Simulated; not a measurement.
## Charge state 0 of H_i (bond centre, by O) in SrO (Fm-3m)

One charge state (0) of a hydrogen interstitial in SrO (Fm-3m), run in a cell of 54 host atoms with 1 H put in.

Main program and level: unnamed code; plane-wave PAW DFT, r2SCAN; relaxation and single points of a defect supercell.

### 1. Starting point

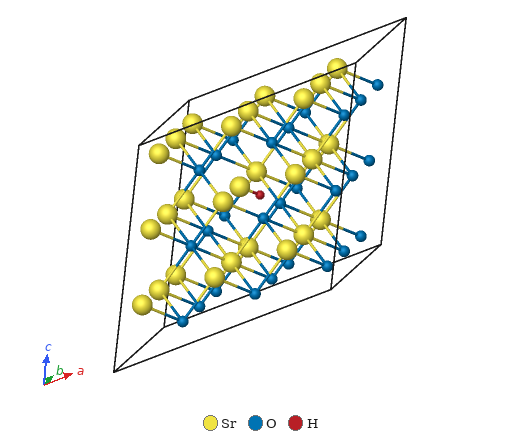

Start, viewed slightly off an axis; strontium yellow, oxygen blue, hydrogen red.

The cell holds 55 atoms: 27 Sr, 27 O and 1 H. Its edges and angles: a = 10.947 Å, b = 10.947 Å, c = 10.947 Å, α = 60.0°, β = 60.0°, γ = 60.0°. It derives from SrO (space group Fm-3m). Nearest the centre at fractional (0.583, 0.583, 0.417): H55 at 0.00 Å, Sr27 at 1.29 Å, O52 at 1.29 Å, O34 at 2.88 Å, O36 at 2.88 Å, O46 at 2.88 Å, O48 at 2.88 Å, Sr31 at 2.88 Å.

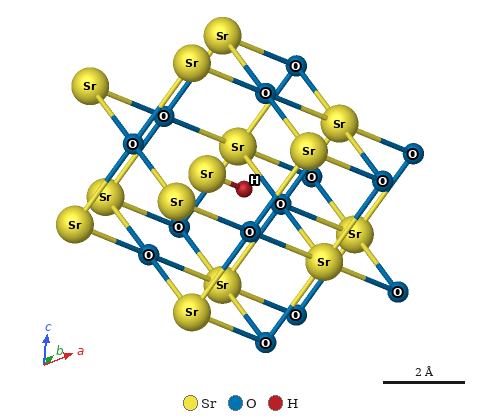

The atoms within 5 Å of the centre.

Structure file:

```xyz
55
Lattice="0.0000 7.7404 7.7404 7.7404 0.0000 7.7404 7.7404 7.7404 0.0000" Properties=species:S:1:pos:R:3 pbc="T T T"
Sr    2.5801    2.5801    2.5801
O     0.0000    0.0000    0.0000
Sr    5.1603    5.1603    2.5801
O     2.5801    2.5801    0.0000
Sr    7.7404    7.7404    2.5801
O     5.1603    5.1603    0.0000
Sr    5.1603    2.5801    5.1603
O     2.5801    0.0000    2.5801
Sr    7.7404    5.1603    5.1603
O     5.1603    2.5801    2.5801
Sr   10.3205    7.7404    5.1603
O     7.7404    5.1603    2.5801
Sr    7.7404    2.5801    7.7404
O     5.1603    0.0000    5.1603
Sr   10.3205    5.1603    7.7404
O     7.7404    2.5801    5.1603
Sr   12.9007    7.7404    7.7404
O    10.3205    5.1603    5.1603
Sr    2.5801    5.1603    5.1603
O     0.0000    2.5801    2.5801
Sr    5.1603    7.7404    5.1603
O     2.5801    5.1603    2.5801
Sr    7.7404   10.3205    5.1603
O     5.1603    7.7404    2.5801
Sr    5.1603    5.1603    7.7404
O     2.5801    2.5801    5.1603
Sr    7.7404    7.7404    7.7404
O     5.1603    5.1603    5.1603
Sr   10.3205   10.3205    7.7404
O     7.7404    7.7404    5.1603
Sr    7.7404    5.1603   10.3205
O     5.1603    2.5801    7.7404
Sr   10.3205    7.7404   10.3205
O     7.7404    5.1603    7.7404
Sr   12.9007   10.3205   10.3205
O    10.3205    7.7404    7.7404
Sr    2.5801    7.7404    7.7404
O     0.0000    5.1603    5.1603
Sr    5.1603   10.3205    7.7404
O     2.5801    7.7404    5.1603
Sr    7.7404   12.9007    7.7404
O     5.1603   10.3205    5.1603
Sr    5.1603    7.7404   10.3205
O     2.5801    5.1603    7.7404
Sr    7.7404   10.3205   10.3205
O     5.1603    7.7404    7.7404
Sr   10.3205   12.9007   10.3205
O     7.7404   10.3205    7.7404
Sr    7.7404    7.7404   12.9007
O     5.1603    5.1603   10.3205
Sr   10.3205   10.3205   12.9007
O     7.7404    7.7404   10.3205
Sr   12.9007   12.9007   12.9007
O    10.3205   10.3205   10.3205
H     7.7404    7.7404    9.0305
```

Known beforehand: the electronic dielectric constant, 3.86, and the static one, 21.43, computed on the host (DFPT, PBEsol, on the r2SCAN cell), and a cell off the functional's own equilibrium shifts the ionic part.

The cell's shortest repeat is 10.9 Å.

The run is spin-polarised, with the moment locked to 1 μB.

### 2. Relaxing the atoms, r2SCAN

Each atom starts 0.05 Å or so off its site in a random direction: a symmetric start keeps its symmetry, and would miss off-centre moves and Jahn–Teller distortions. Forces are taken at one point at (¼, ¼, ¼). The electron count is odd, so at least one spin is unpaired; this run locks the moment at 1 μB.

File q0_M1.relax/input.yaml:

```yaml
crystal:
  lattice:
    - [0.0, 2.58013597, 2.58013597]
    - [2.58013597, 0.0, 2.58013597]
    - [2.58013597, 2.58013597, 0.0]
  atoms:
    - { symbol: Sr, position: [0.5, 0.5, 0.5] }
    - { symbol: O, position: [0.0, 0.0, 0.0] }
  supercell: [3, 3, 3]
  defects:
    - { interstitial: { symbol: H, position: [0.583333, 0.583333, 0.416667] } }
basis:
  ecutwfc: 500
  xc_grid: 2
hamiltonian:
  xc: r2scan
  pseudopotentials: { kind: paw, paw: { folder: soft_1 } }
kpoints:
  mp_grid: { grid: [1, 1, 1], shift: [0.25, 0.25, 0.25] }
magnetization:
  spin_polarized: true
  initial_magnetization: 1
  spin_locking: { lock_magnetization: hard }
scf:
  occupations: { method: fixed }
  max_iter: 60
output:
  forces: true
  charged_corrections: { epsilon: 3.86, static_epsilon: 21.43 }
relax:
  f_tol: 0.02
  max_steps: 80
  random_displacement: { amplitude: 0.05, seed: 1767 }
checkpoint:
  write: "../q0_M1.relax.run"
  compress: false
  write_wavefunctions: true
  write_every: 100000
```

Run with:

```bash
$ dft run input.yaml --threads 4 --pin off --max-ram 15073MiB --backend cpu --events-out ev --progress --plain --runs-dir out
```

Numbers of over 12 decimals in the logs are rounded to 6 here.

The log of the run:

```text
[... repeated set-up lines and file paths are left out, and long positions are rounded to six places ...]
Warning: This run holds its total moment fixed (magnetization.spin_locking.lock_magnetization: hard) and mixes its density by anderson or broyden (scf.mixing.algorithm, typed or taken by auto). [...]
Engine: dft, aarch64-unknown-linux-gnu
Pseudopotentials: kind: paw
Pseudopotential: Sr, paw, valence charge 10, recommended cutoff 500 eV (meta_gga), soft_1/Sr.paw
Pseudopotential: O, paw, valence charge 6, recommended cutoff 500 eV (meta_gga), soft_1/O.paw
Pseudopotential: H, paw, valence charge 1, recommended cutoff 500 eV (meta_gga), soft_1/H.paw
Functional definition: r2SCAN
  parameter k0 = 0.174
  parameter k1 = 0.065
  parameter a1 = 4.9479
  exchange = r2scan_x(k0 = k0, k1 = k1, a1 = a1)
  correlation = r2scan_c
Crystal: 55 atoms, lattice volume = 927.516 Å³
Basis set: ecut = 500 eV, 23505 PW (Γ), exchange–correlation on 160×160×160 points (8 copies of the dense FFT grid, shifted against one another)
Bands: 272, of which v1, the nominal top of the filled ones, is band 217 counted from 1 (216 counted from 0)
Symmetry: 1 space group operations
k-points: 1
Non-local potential: Sr, projectors of the file, l = 0: 3, l = 1: 2, l = 2: 2
Non-local potential: O, projectors of the file, l = 0: 2, l = 1: 2, l = 2: 1
Non-local potential: H, projectors of the file, l = 0: 2, l = 1: 1
PAW form: soft (Blöchl's): semilocal exchange-correlation on the pseudo side does not see the compensation charge
PAW frozen core: Sr, regenerated for the run's functional (the file was generated under x = pbe(κ = 0.804, μ = 0.219515), c = pbe(β = 0.066725))
PAW frozen core: O, regenerated for the run's functional (the file was generated under x = pbe(κ = 0.804, μ = 0.219515), c = pbe(β = 0.066725))
PAW one-centre angular grid: Sr, 302 points (default); XC on 160 Gauss nodes
PAW one-centre angular grid: O, 302 points (default); XC on 160 Gauss nodes
PAW one-centre angular grid: H, 302 points (default); XC on 160 Gauss nodes
Initial density: superposition of atomic densities (chi_scale 0.1, normalization cell, long waves kept (reshape's long-wave potential 0.04 eV rms))
Starting moments: Σ|m| = 1 μB on 55 of 55 sites
Initial wavefunctions: pseudopotential atomic-orbital guess
Functional: x = r2scan, c = r2scan; τ floored in thin density (d = 2e-4 eV/Å³)
SCF iter   1: F=—  HF=-111438.682270 eV  |F-HF|=—  |Δ(HF+E_count)|=         —  Δρ=3.90e-2 (↑3.90e-2 ↓3.84e-2)  dr2=4.50e1  dr2_τ=5.08e-1  dr2_m=1.01e-2  M=1.000 μB ∫|m|=1.011 μB  β_m=1.20  ethr=3.10e-3  ⟨swp⟩=17.0  Hψ=4046  notcnv=0  defer=106
preconditioner: auto → Resta (q_TF=auto, 2.403 Å⁻¹)  ε∞=3.2  [insulator: Δε(μ)=0.052 eV  Ē_g=16.064 eV  n_scr=228 (ndim 8)  ℏωp=23.7 eV  f_vac=0.000  ε∞_Penn≈3.2]
spin=Collinear: Resta preconditioning applied to the charge; magnetization (m = ρ↑ − ρ↓) channel mixes plain (no charge-response kernel on spin).
SCF iter   2: F=—  HF=-111435.570522 eV  |F-HF|=—  |Δ(HF+E_count)|=    3.11e0  Δρ=1.64e-2 (↑1.64e-2 ↓1.60e-2)  dr2=9.91e0  dr2_τ=1.84e-1  dr2_m=1.84e-3  M=1.000 μB ∫|m|=1.225 μB  β_m=1.20  ethr=3.10e-3  ⟨swp⟩=5.0  Hψ=1087  notcnv=0  defer=104  κ⁻¹=1.0e0(r=1)
SCF iter   3: F=—  HF=-111436.061338 eV  |F-HF|=—  |Δ(HF+E_count)|=   4.91e-1  Δρ=1.48e-2 (↑1.48e-2 ↓1.02e-2)  dr2=5.77e0  dr2_τ=6.88e-2  dr2_m=2.42e-1  M=1.000 μB ∫|m|=1.137 μB  β_m=1.20  ethr=2.29e-3  ⟨swp⟩=5.0  Hψ=772  notcnv=0  defer=103  κ⁻¹=1.1e-1(r=2)
SCF iter   4: F=—  HF=-111436.825151 eV  |F-HF|=—  |Δ(HF+E_count)|=   7.64e-1  Δρ=9.71e-3 (↑9.71e-3 ↓8.57e-3)  dr2=3.60e0  dr2_τ=2.45e-2  dr2_m=1.37e-2  M=1.000 μB ∫|m|=1.106 μB  β_m=1.20  ethr=1.33e-3  ⟨swp⟩=4.0  Hψ=907  notcnv=0  defer=105  κ⁻¹=1.9e-2(r=3)
SCF iter   5: F=—  HF=-111437.289766 eV  |F-HF|=—  |Δ(HF+E_count)|=   4.65e-1  Δρ=1.45e-2 (↑1.45e-2 ↓4.42e-3)  dr2=3.05e0  dr2_τ=8.72e-2  dr2_m=5.17e-1  M=1.000 μB ∫|m|=1.248 μB  β_m=1.20  ethr=8.32e-4  ⟨swp⟩=5.5  Hψ=1132  notcnv=0  defer=106  κ⁻¹=5.9e-3(r=4)
SCF iter   6: F=—  HF=-111437.465826 eV  |F-HF|=—  |Δ(HF+E_count)|=   1.76e-1  Δρ=8.08e-3 (↑8.08e-3 ↓2.16e-3)  dr2=9.98e-1  dr2_τ=2.06e-2  dr2_m=1.41e-1  M=1.000 μB ∫|m|=1.119 μB  β_m=1.20  ethr=7.04e-4  ⟨swp⟩=4.0  Hψ=1304  notcnv=0  defer=104  κ⁻¹=3.3e-3(r=5)
SCF iter   7: F=—  HF=-111437.506965 eV  |F-HF|=—  |Δ(HF+E_count)|=   4.11e-2  Δρ=3.77e-3 (↑3.77e-3 ↓1.41e-3)  dr2=2.56e-1  dr2_τ=4.55e-3  dr2_m=2.87e-2  M=1.000 μB ∫|m|=1.107 μB  β_m=1.20  ethr=2.31e-4  ⟨swp⟩=6.5  Hψ=1053  notcnv=0  defer=107  κ⁻¹=9.3e-4(r=6)
SCF iter   8: F=—  HF=-111437.511313 eV  |F-HF|=—  |Δ(HF+E_count)|=   4.35e-3  Δρ=1.20e-3 (↑1.20e-3 ↓9.65e-4)  dr2=3.65e-2  dr2_τ=4.53e-4  dr2_m=7.08e-4  M=1.000 μB ∫|m|=1.113 μB  β_m=1.20  ethr=5.91e-5  ⟨swp⟩=5.0  Hψ=1081  notcnv=0  defer=107  κ⁻¹=3.0e-4(r=7)
SCF iter   9: F=—  HF=-111437.524133 eV  |F-HF|=—  |Δ(HF+E_count)|=   1.28e-2  Δρ=2.56e-3 (↑2.56e-3 ↓5.69e-4)  dr2=1.02e-1  dr2_τ=1.87e-3  dr2_m=1.28e-2  M=1.000 μB ∫|m|=1.127 μB  β_m=1.20  ethr=8.44e-6  ⟨swp⟩=7.0  Hψ=1066  notcnv=0  defer=107  κ⁻¹=1.1e-4(r=8)
SCF iter  10: F=—  HF=-111437.521380 eV  |F-HF|=—  |Δ(HF+E_count)|=   2.75e-3  Δρ=3.55e-4 (↑3.55e-4 ↓2.58e-4)  dr2=3.19e-3  dr2_τ=3.20e-5  dr2_m=1.14e-4  M=1.000 μB ∫|m|=1.115 μB  β_m=1.20  ethr=8.44e-6  ⟨swp⟩=6.5  Hψ=981  notcnv=0  defer=107  κ⁻¹=1.5e-4(r=8)
SCF iter  11: F=—  HF=-111437.524164 eV  |F-HF|=—  |Δ(HF+E_count)|=   2.78e-3  Δρ=7.85e-4 (↑7.85e-4 ↓8.92e-5)  dr2=1.01e-2  dr2_τ=1.83e-4  dr2_m=1.25e-3  M=1.000 μB ∫|m|=1.113 μB  β_m=1.20  ethr=7.38e-7  ⟨swp⟩=4.0  Hψ=1170  notcnv=0  defer=107  κ⁻¹=2.3e-5(r=8)
SCF iter  12: F=—  HF=-111437.523726 eV  |F-HF|=—  |Δ(HF+E_count)|=   4.38e-4  Δρ=2.29e-4 (↑2.29e-4 ↓5.58e-5)  dr2=9.24e-4  dr2_τ=1.46e-5  dr2_m=9.00e-5  M=1.000 μB ∫|m|=1.114 μB  β_m=1.20  ethr=7.38e-7  ⟨swp⟩=3.5  Hψ=968  notcnv=0  defer=107  κ⁻¹=3.9e-6(r=8)
SCF iter  13: F=—  HF=-111437.523752 eV  |F-HF|=—  |Δ(HF+E_count)|=   2.58e-5  Δρ=8.11e-5 (↑8.11e-5 ↓2.98e-5)  dr2=1.07e-4  dr2_τ=2.19e-6  dr2_m=1.70e-5  M=1.000 μB ∫|m|=1.115 μB  β_m=1.20  ethr=2.13e-7  ⟨swp⟩=3.0  Hψ=780  notcnv=0  defer=107  κ⁻¹=3.0e-6(r=8)
SCF iter  14: F=—  HF=-111437.523776 eV  |F-HF|=—  |Δ(HF+E_count)|=   2.43e-5  Δρ=1.66e-5 (↑1.66e-5 ↓1.34e-5)  dr2=5.63e-6  dr2_τ=9.74e-8  dr2_m=6.06e-7  M=1.000 μB ∫|m|=1.115 μB  β_m=1.20  ethr=2.31e-9  ⟨swp⟩=6.5  Hψ=2386  notcnv=0  κ⁻¹=1.2e-6(r=8)
SCF iter  15: F=—  HF=-111437.523779 eV  |F-HF|=—  |Δ(HF+E_count)|=   2.66e-6  Δρ=1.35e-5 (↑1.35e-5 ↓8.88e-6)  dr2=3.11e-6  dr2_τ=6.39e-8  dr2_m=2.99e-7  M=1.000 μB ∫|m|=1.115 μB  β_m=1.20  ethr=1.30e-9  ⟨swp⟩=7.0  Hψ=2017  notcnv=0  κ⁻¹=1.2e-6(r=8)
[...]
SCF iter   1: F=—  HF=-111444.326524 eV  |F-HF|=—  |Δ(HF+E_count)|=         —  Δρ=2.60e-4 (↑2.60e-4 ↓2.58e-4)  dr2=1.53e-3  dr2_τ=5.61e-3  dr2_m=4.67e-5  M=1.000 μB ∫|m|=1.076 μB  β_m=1.20  ethr=3.09e-6  ⟨swp⟩=6.0  Hψ=1356  notcnv=0  defer=107
SCF iter   2: F=—  HF=-111444.328344 eV  |F-HF|=—  |Δ(HF+E_count)|=   1.82e-3  Δρ=1.60e-4 (↑1.60e-4 ↓1.58e-4)  dr2=7.13e-4  dr2_τ=1.16e-5  dr2_m=1.08e-6  M=1.000 μB ∫|m|=1.076 μB  β_m=1.20  ethr=3.54e-7  ⟨swp⟩=3.0  Hψ=1019  notcnv=0  defer=107  κ⁻¹=1.0e0(r=1)
SCF iter   3: F=—  HF=-111444.328263 eV  |F-HF|=—  |Δ(HF+E_count)|=   8.10e-5  Δρ=8.91e-5 (↑8.62e-5 ↓8.91e-5)  dr2=2.08e-4  dr2_τ=3.47e-6  dr2_m=7.33e-7  M=1.000 μB ∫|m|=1.077 μB  β_m=1.20  ethr=1.65e-7  ⟨swp⟩=2.0  Hψ=747  notcnv=0  defer=106  κ⁻¹=2.9e-2(r=2)
SCF iter   4: F=—  HF=-111444.328283 eV  |F-HF|=—  |Δ(HF+E_count)|=   1.97e-5  Δρ=2.76e-5 (↑2.76e-5 ↓2.72e-5)  dr2=2.45e-5  dr2_τ=3.34e-7  dr2_m=2.81e-7  M=1.000 μB ∫|m|=1.077 μB  β_m=1.20  ethr=4.81e-8  ⟨swp⟩=3.0  Hψ=898  notcnv=0  defer=106  κ⁻¹=1.2e-3(r=3)
SCF iter   5: F=—  HF=-111444.330028 eV  |F-HF|=—  |Δ(HF+E_count)|=   1.75e-3  Δρ=1.56e-5 (↑1.49e-5 ↓1.56e-5)  dr2=8.32e-6  dr2_τ=1.04e-7  dr2_m=5.89e-8  M=1.000 μB ∫|m|=1.077 μB  β_m=1.20  ethr=5.65e-9  ⟨swp⟩=3.0  Hψ=896  notcnv=0  defer=101  κ⁻¹=5.3e-4(r=4)
SCF iter   6: F=—  HF=-111444.330030 eV  |F-HF|=—  |Δ(HF+E_count)|=   1.74e-6  Δρ=6.03e-6 (↑6.03e-6 ↓5.99e-6)  dr2=1.29e-6  dr2_τ=1.59e-8  dr2_m=1.68e-8  M=1.000 μB ∫|m|=1.077 μB  β_m=1.20  ethr=1.92e-9  ⟨swp⟩=2.5  Hψ=821  notcnv=0  defer=101  κ⁻¹=8.7e-5(r=5)
SCF iter   7: F=—  HF=-111444.330030 eV  |F-HF|=—  |Δ(HF+E_count)|=   3.25e-7  Δρ=3.47e-6 (↑3.47e-6 ↓3.32e-6)  dr2=2.78e-7  dr2_τ=5.51e-9  dr2_m=3.21e-9  M=1.000 μB ∫|m|=1.077 μB  β_m=1.20  ethr=2.97e-10  ⟨swp⟩=2.5  Hψ=826  notcnv=0  defer=101  κ⁻¹=3.6e-5(r=6)
SCF iter   8: F=—  HF=-111444.330030 eV  |F-HF|=—  |Δ(HF+E_count)|=   6.45e-8  Δρ=1.91e-6 (↑1.91e-6 ↓1.90e-6)  dr2=6.51e-8  dr2_τ=1.69e-9  dr2_m=4.88e-10  M=1.000 μB ∫|m|=1.077 μB  β_m=1.20  ethr=2.31e-11  ⟨swp⟩=5.0  Hψ=1665  notcnv=0  κ⁻¹=4.4e-6(r=7)
SCF iter   9: F=-111444.330030 eV  HF=-111444.330030 eV  |F-HF|=1.30e-9  |Δ(HF+E_count)|=   2.81e-8  Δρ=7.26e-7 (↑7.26e-7 ↓7.18e-7)  dr2=1.00e-8  dr2_τ=2.36e-10  dr2_m=4.05e-10  M=1.000 μB ∫|m|=1.077 μB  ethr=1.50e-11  ⟨swp⟩=4.0  Hψ=1447  notcnv=0
SCF 9 converged in 9 iterations: F = -111444.330030 eV  dr2 = 1.00e-8
relax step   9: F+E_penalty+E_count = -111444.33003041 eV  Δ(F+E_penalty+E_count) = -1.173e-3 eV  max|allowed force component| = 1.530e-2 eV/Å  Δτ_max = 0.0119 Å  (9 SCF iters, accepted)
NSCF: frozen V_eff on 1 k-points
the band table was solved once a step of the walk had ended and its energy, with any forces and stress, was formed, with the checks that follow a solve (2914 applications of the Hamiltonian). They found nothing against the state; [...]
iter 1 solved again at ethr=2.34e-12 eV; its pass at ethr=3.10e-3 eV (dr2=1.01e-8 eV) is discarded
SCF iter   1: F=—  HF=-111444.330030 eV  |F-HF|=—  |Δ(HF+E_count)|=         —  Δρ=7.26e-7 (↑7.26e-7 ↓7.18e-7)  dr2=9.97e-9  dr2_τ=2.36e-10  dr2_m=4.03e-10  M=1.000 μB ∫|m|=1.077 μB  β_m=1.20  ethr=2.34e-12  ⟨swp⟩=2.5  Hψ=1851  notcnv=0
SCF iter   2: F=-111444.330030 eV  HF=-111444.330030 eV  |F-HF|=2.17e-9  |Δ(HF+E_count)|=   2.23e-9  Δρ=5.15e-7 (↑5.10e-7 ↓5.15e-7)  dr2=5.88e-9  dr2_τ=1.07e-10  dr2_m=2.78e-11  M=1.000 μB ∫|m|=1.077 μB  ethr=2.30e-12  ⟨swp⟩=3.0  Hψ=987  notcnv=0
SCF 10 converged in 2 iterations: F = -111444.330030 eV  dr2 = 5.88e-9
NSCF: frozen V_eff on 1 k-points
the band table was solved once a step of the walk had ended and its energy, with any forces and stress, was formed, with the checks that follow a solve (1944 applications of the Hamiltonian). They found nothing against the state; [...]
SCF converged after 2 iterations
Stability not checked: this state was not tested for a lower state beside it, because the mixer in use, unlike msr1, does not test its closes by its own steps (another_mixer; see scf.mixing.algorithm and scf.lower_state_search)
Magnetization: 1.0000 μB (217.0000 up, 216.0000 down)
Absolute magnetization: 1.0744 μB (∫|ρ↑−ρ↓|, with the PAW one-centre terms)
Spin contamination: 0.0024 ħ² per cell (⟨S²⟩ above its minimum at these occupations)
Per-site moments (μB) at R_I (Å): [(0.00259927, 1.043846), (0.00081866, 1.037360), (0.00252469, 1.045063), [... 52 left out ...]
Free energy (F): -111444.330030 eV
Harris-Foulkes:  -111444.330030 eV  (|F-HF|=2.17e-9)
Internal energy: -111444.330030 eV  (E = F + TS)
E sigma→0 (E₀):  -111444.330030 eV
Fermi energy:    10.860900 (↑ 10.860900, ↓ 7.474293) eV
--- Per-component energies (eV) ---
  E_band       = -1918.158015
  E_kinetic    = 10972.945385
  E_local      = -23971.739894  (includes V_loc(G=0)·N_el)
  E_nonlocal   = 7675.581641
  E_hartree    = 6409.448226
  E_xc         = -6439.238049
  E_vxc        = -7462.733886  (∫ρ·V_xc dr)
  E_paw        = -77661.218900  (= ΣΔE_a)
  E_vpaw       = -2378.912810  (= ΣTr[D̂ρ^β])
  E_aug_tail   = 0.007433  (compensation charges beyond the density's cutoff)
  E_vtau       = 427.797617  (kinetic-family band-sum trace: ∫τ·v_τ [+ j·A + Jᵃ·Aᵃ] dr)
  E_ewald      = -28425.310484
  E_core_change = -4.805388  (= ΣΔE_core)
  E_smearing   = -0.000000  (= −TS)
  E_closure    = 0.000000  (closes the sum)
  Σ components = -111444.330030   (vs F -111444.330030, Δ=0.00e0)
--- Forces (eV/Å), atoms counted from 1 ---
  atom   1  Sr    -0.00036854    -0.00026020    -0.00000554
  atom   2  O      0.00056434    -0.00132707     0.00206432
  [... 24 atoms left out ...]
  atom  27  Sr    -0.00029682    -0.00034373     0.00480185
  [... 3 atoms left out ...]
  atom  31  Sr    -0.00189549     0.00399452    -0.00166669
  [... 1 atom left out ...]
  atom  33  Sr    -0.00446471     0.00222388    -0.00088775
  atom  34  O     -0.01190797    -0.00504480    -0.00506167
  [... 1 atom left out ...]
  atom  36  O      0.00359553     0.01150943    -0.00306521
  [... 6 atoms left out ...]
  atom  43  Sr     0.00243822    -0.00017709     0.00036069
  [... 2 atoms left out ...]
  atom  46  O     -0.00123083    -0.00008356    -0.00234727
  [... 1 atom left out ...]
  atom  48  O      0.00117273     0.00203594    -0.00103202
  [... 3 atoms left out ...]
  atom  52  O      0.00350888    -0.00244796    -0.00176196
  [... 2 atoms left out ...]
  atom  55  H      0.00466873    -0.00513256    -0.00235099
  max |Σ_I F_I| component: 2.49e-3 eV/Å
--- Band table (eV) ---
  k-point 0 ↑: bands = ["-25.8766", "-25.8432", "-25.8372", "-25.7885", [... 264 left out ...] "15.5502", "15.5571", "15.8658", "15.9190"]
  k-point 0 ↓: bands = ["-25.8488", "-25.8118", "-25.8041", "-25.7776", [... 264 left out ...] "15.5701", "15.5728", "15.9035", "15.9343"]
--- Relaxed structure (9 steps of the walk, 9 accepted, 0 SCFs on fresh bases) ---
  F+E_penalty+E_count = -111444.33003041 eV   max|allowed force component| = 1.530e-2 eV/Å
  atoms:
    - { symbol: Sr, position: [0.165796, 0.166215, 0.167775] }
    - { symbol: O, position: [-0.001164, -0.000314, 0.000538] }
    [... 24 atoms left out ...]
    - { symbol: Sr, position: [0.494104, 0.489784, 0.508033] }
    [... 3 atoms left out ...]
    - { symbol: Sr, position: [0.494122, 0.839437, 0.158419] }
    [... 1 atom left out ...]
    - { symbol: Sr, position: [0.494085, 0.839637, 0.508165] }
    - { symbol: O, position: [0.330269, 0.661803, 0.330400] }
    [... 1 atom left out ...]
    - { symbol: O, position: [0.329922, 0.661860, 0.677287] }
    [... 6 atoms left out ...]
    - { symbol: Sr, position: [0.837639, 0.494364, 0.162980] }
    [... 2 atoms left out ...]
    - { symbol: O, position: [0.666231, 0.332427, 0.334589] }
    [... 1 atom left out ...]
    - { symbol: O, position: [0.666155, 0.332704, 0.666432] }
    [... 3 atoms left out ...]
    - { symbol: O, position: [0.691233, 0.656785, 0.325383] }
    [... 2 atoms left out ...]
    - { symbol: H, position: [0.572641, 0.696797, 0.365538] }
```

Wall time 8.3 min (4 threads of Arm Neoverse V1, shared host); peak memory 3.8 GiB.

(Part 1 of 2 ends here.)

[Logs are printed without paths, hosts, clocks, repeated set-up lines and the standing remarks that a program may print on its own settings, such as how far it seeks lower states.]

[Hosts, paths, dates, database ids (printed as entryN), source tags and the programs' standing remarks are cut or masked in the printed files.]

[A defect's name tells the site on which it was built; relaxed atoms can leave that site.]

[For some hosts the program warned that the k-mesh of the response run may be too coarse for force constants and the static dielectric constant; such warnings are not shown here.]
